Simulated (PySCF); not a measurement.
**Energy of Pt along an even scaling of the cell**

System: Pt (Fm-3m, 1 atom in the cell).
Method: Kohn-Sham DFT of a periodic cell in Gaussian orbitals, PBE, DZVP-MOLOPT-SR/GTH-PBE, no spin polarisation (PySCF 2.14.0).

The 7 runs differ only in the geometry, by an even scaling of the cell at fixed fractional positions. The structure derives from an entry of the Crystallography Open Database.

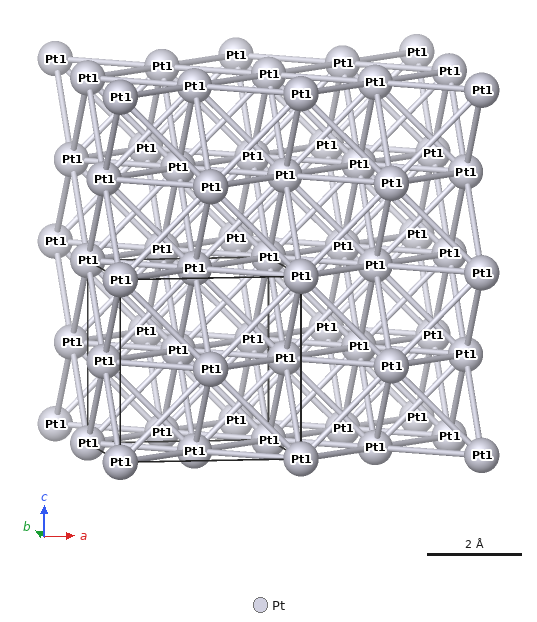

Figure 1. The structure of run 4 (ball-and-stick view of the cell 4 times as large as that of the calculation, set on its symmetry axes, repeated 2 × 2 × 2, seen slightly off an axis; atoms are numbered from 1 in the order of the input). An atom can appear more than once, as a periodic image.

## The input of run 4
```python
import json
import numpy as np
from pyscf.pbc import gto, scf, dft, df
from pyscf.pbc.tools import pyscf_ase
from ase.io import read

atoms = read('Pt.xyz')
cell = pyscf_ase.cell_from_ase(atoms)
cell.basis = 'DZVP-MOLOPT-SR-GTH-q18'
cell.pseudo = 'GTH-PBE-q18'
cell.ke_cutoff = 108  # hartree
cell.exp_to_discard = 0.02
cell.precision = 1e-08
cell.max_memory = 5880  # MB
cell.verbose = 4
cell.build()

res = {}
kpts = cell.make_kpts([4, 4, 4])
mf = dft.KRKS(cell, kpts, xc='pbe')
mf = mf.multigrid_numint()
mf = mf.smearing(sigma=0.00183747, method='fermi')  # hartree
mf.conv_tol = 1e-07
mf.max_cycle = 60

atoms.calc = pyscf_ase.PySCF(method=mf)
print('ASE energy = %.8f eV' % atoms.get_potential_energy())
mf = atoms.calc.method_scan
res.update(converged=bool(mf.converged), e_tot=mf.e_tot, nelec=cell.nelectron, nao=cell.nao, mesh=list(map(int, cell.mesh)), a=cell.lattice_vectors().tolist(), coords=cell.atom_coords().tolist(),
           mo_energy=[np.real(x).tolist() for x in mf.mo_energy], mo_occ=[np.real(x).tolist() for x in mf.mo_occ])
res.update(e_free=mf.e_free, e_zero=mf.e_zero)
res.update(kpts=cell.get_scaled_kpts(kpts).tolist())
res['parts'] = {k: float(np.real(v)) for k, v in mf.scf_summary.items() if np.isscalar(v)}
json.dump(res, open('results.json', 'w'))
if not mf.converged:
    raise SystemExit('SCF not converged')

print('levels (eV)')
for i, kp in enumerate(res['kpts'][:40]):
    print('k %7.4f %7.4f %7.4f  ' % tuple(kp), ' '.join('%.3f' % (x * 27.211386) for x in res['mo_energy'][i][:14]))

# Mulliken populations
dm, s = np.asarray(mf.make_rdm1()), np.asarray(mf.get_ovlp())
sites = cell.aoslice_by_atom()[:, 2:]
tot = np.einsum('kij,kji->i', dm, s).real / len(kpts)
res['mulliken'] = [cell.atom_charge(i) - tot[a0:a1].sum() for i, (a0, a1) in enumerate(sites)]
print('Mulliken charges', np.round(res['mulliken'], 5))
res['done'] = True
json.dump(res, open('results.json', 'w'))
```

## File Pt.xyz of run 4
```
1
Lattice="0.0000000000 1.9609000000 1.9609000000 1.9609000000 0.0000000000 1.9609000000 1.9609000000 1.9609000000 0.0000000000" Properties=species:S:1:pos:R:3 pbc="T T T"
Pt     0.0000000000      0.0000000000      0.0000000000
```

Command:
```bash
OMP_NUM_THREADS=4 python -u run.py > log
```

Lattice vectors (Å) and fractional positions of run 4:
```
   0.000000    1.960900    1.960900
   1.960900    0.000000    1.960900
   1.960900    1.960900    0.000000
Pt  0.000000  0.000000  0.000000
```

Run 6 has the same physical settings and fractional positions; its lattice vectors (Å) are:
```
   0.000000    1.986704    1.986704
   1.986704    0.000000    1.986704
   1.986704    1.986704    0.000000
```

## Results, with one run withheld

| run | volume per atom (Å³) | free energy per atom, from the lowest run given (meV) |
| --- | --- | --- |
| 1 | 14.175 | 124.58 |
| 2 | 14.477 | 72.28 |
| 3 | 14.778 | 35.21 |
| 4 | 15.080 | 11.63 |
| 5 | 15.381 | 0.00 |
| 6 | 15.683 | ? |
| 7 | 15.985 | 7.29 |

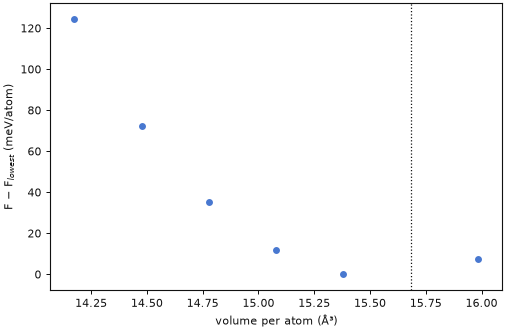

Figure 2. Free energy per atom of the runs given; the dotted line marks run 6.

What should run 6 give?

A cubic polynomial in V^(−2/3) (the Birch–Murnaghan form), fitted to the 6 runs given, misses them by at most 0.04 meV per atom. With x = V^(−2/3) − 0.16471 Å⁻², it reads F = 19.523 + 10053 x + 1.2011e+06 x² + 4.3083e+06 x³ (meV per atom). At run 6 it gives −1.07 meV per atom, and the run itself gives −1.04. The fit has its minimum at 15.563 Å³ per atom, where V d²F/dV² gives 270 GPa: the bulk modulus at this level, since symmetry fixes the shape and the positions.

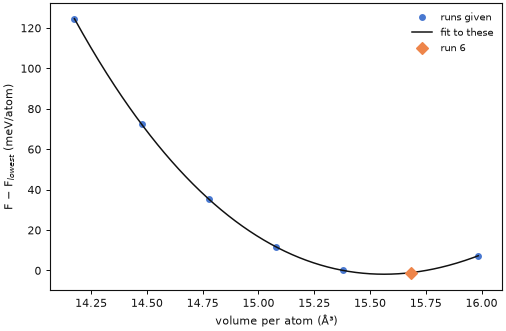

Figure 3. The fit and the withheld run.

## Output, shortened to warnings, some set-up lines, iterations and results (run 6)
```
[...]
cycle= 1 E= -120.126060502057  delta_E= -2.56  |g|= 2.73  |ddm|= 34.7
cycle= 2 E= -120.092025357474  delta_E= 0.034  |g|= 3.18  |ddm|=   21
cycle= 3 E= -120.194088412283  delta_E= -0.102  |g|= 0.0961  |ddm|= 12.5
cycle= 4 E= -120.1942009975  delta_E= -0.000113  |g|= 0.00456  |ddm|= 0.357
cycle= 5 E= -120.194200989393  delta_E= 8.11e-09  |g|= 0.00021  |ddm|= 0.0188
    sigma = 0.00183747  Optimized mu = 0.833571502896  entropy = 0.508203492102
nelec by numeric integration = 18.000000000000032
    Total E(T) = -120.194200984982  Free energy = -120.195134793653  E0 = -120.194667889317
Extra cycle  E= -120.194200984982  delta_E= 4.41e-09  |g|= 0.000242  |ddm|= 0.00175
converged SCF energy = -120.194200984982
ASE energy = -3270.65080037 eV
levels (eV)
k  0.0000  0.0000  0.0000   -75.589 -30.291 -30.291 -30.291 12.658 18.895 18.895 18.895 20.955 20.955 43.758 45.867 45.867 45.867
k -0.0000 -0.0000  0.2500   -75.577 -30.489 -30.320 -30.320 14.639 18.549 19.257 19.257 21.121 21.121 36.487 46.173 46.173 46.792
k -0.0000 -0.0000  0.5000   -75.567 -30.683 -30.349 -30.349 15.511 18.852 18.852 22.023 22.518 22.518 28.080 43.041 43.041 49.609
k -0.0000 -0.0000  0.7500   -75.577 -30.489 -30.320 -30.320 14.639 18.549 19.257 19.257 21.121 21.121 36.487 46.173 46.173 46.792
k  0.0000  0.2500 -0.0000   -75.577 -30.489 -30.320 -30.320 14.639 18.549 19.257 19.257 21.121 21.121 36.487 46.173 46.173 46.792
k  0.0000  0.2500  0.2500   -75.573 -30.481 -30.366 -30.366 15.325 17.394 19.656 20.461 20.461 21.677 39.901 39.901 41.466 42.707
k -0.0000  0.2500  0.5000   -75.562 -30.618 -30.451 -30.395 16.547 17.655 19.114 20.421 22.635 25.383 29.898 36.572 38.399 43.771
k -0.0000  0.2500  0.7500   -75.566 -30.573 -30.460 -30.349 16.900 18.080 18.483 20.086 20.844 24.249 33.488 35.093 43.743 43.921
k  0.0000  0.5000 -0.0000   -75.567 -30.683 -30.349 -30.349 15.511 18.852 18.852 22.023 22.518 22.518 28.080 43.041 43.041 49.609
k  0.0000  0.5000  0.2500   -75.562 -30.618 -30.451 -30.395 16.547 17.655 19.114 20.421 22.635 25.383 29.898 36.572 38.399 43.771
k  0.0000  0.5000  0.5000   -75.558 -30.663 -30.440 -30.440 15.798 16.212 22.494 22.933 22.933 24.200 31.044 34.731 34.731 44.846
k -0.0000  0.5000  0.7500   -75.562 -30.618 -30.451 -30.395 16.547 17.655 19.114 20.421 22.635 25.383 29.898 36.572 38.399 43.771
k  0.0000  0.7500 -0.0000   -75.577 -30.489 -30.320 -30.320 14.639 18.549 19.257 19.257 21.121 21.121 36.487 46.173 46.173 46.792
k  0.0000  0.7500  0.2500   -75.566 -30.573 -30.460 -30.349 16.900 18.080 18.483 20.086 20.844 24.249 33.488 35.093 43.743 43.921
k  0.0000  0.7500  0.5000   -75.562 -30.618 -30.451 -30.395 16.547 17.655 19.114 20.421 22.635 25.383 29.898 36.572 38.399 43.771
k  0.0000  0.7500  0.7500   -75.573 -30.481 -30.366 -30.366 15.325 17.394 19.656 20.461 20.461 21.677 39.901 39.901 41.466 42.707
k  0.2500  0.0000  0.0000   -75.577 -30.489 -30.320 -30.320 14.639 18.549 19.257 19.257 21.121 21.121 36.487 46.173 46.173 46.792
[...]
```

Notes: Points of doubt noted for this run: coarse mesh. Spin–orbit coupling is left out, which matters for Pt. The k-point mesh is coarse for a cell of this size, so the results may not be converged.

Time and hardware: 7 timed runs behind this needed 45 to 52 s of wall time each (median 48 s), on 4 threads of AMD EPYC 7571. The hosts were shared with other jobs.
